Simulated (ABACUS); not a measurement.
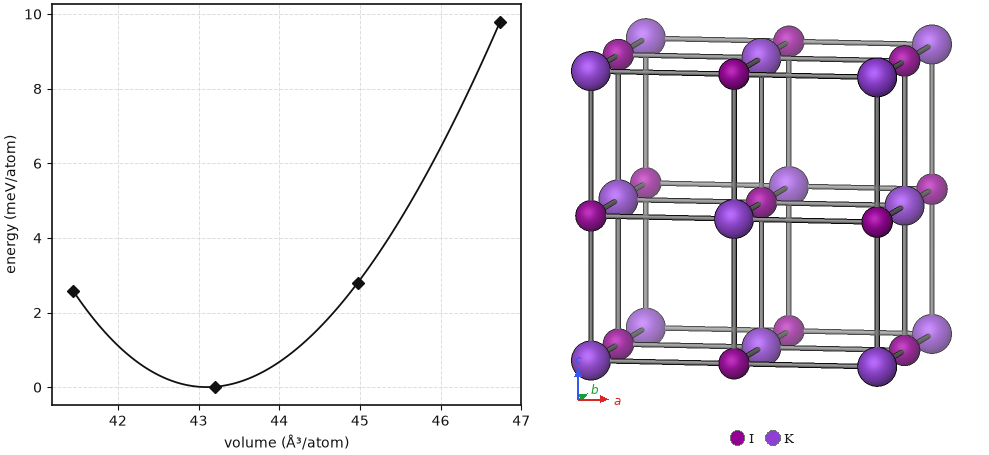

The figure shows the energy against volume for KI, space group Fm-3m (No. 225). The conventional cell is drawn beside the plot.

Cell as given: a = 4.996 Å, b = 4.996 Å, c = 4.996 Å, α = 60.00°, β = 60.00°, γ = 60.00°; 2 atoms.

Method: DFT in plane waves or numerical atomic orbitals with pseudopotentials, no spin polarisation; energies at scaled volumes of the given cell, shape and fractions fixed, counted from the fit's minimum, third-order Birch-Murnaghan fit (ABACUS 3.10.1). Level: PBEsol.

| setting | value |
| --- | --- |
| k mesh | 6×6×6 |
| occupations | Fermi–Dirac |
| smearing width | 0.05 eV |
| potentials | PseudoDojo NC SR 0.5 PBE stringent |
| wave cutoff | 1537 eV |
| density cutoff | 6150 eV |
| program settings | basis pw |

> How stiff is the solid, and where is its volume at rest?

A third-order Birch–Murnaghan fit gives V0 = 43.10 Å³/atom, B0 = 12 GPa and B′ = 4.9.

Time and hardware: 5 timed runs behind this (PBEsol equation of state; inputs of 2 atoms) took 14 to 65 s of wall time each (median 17 s), on 4 MPI ranks of AMD EPYC 9R14 (Zen 4). Launch command: `OMP_NUM_THREADS=1 mpirun -np 4 abacus > log`. The hosts were shared with other jobs.
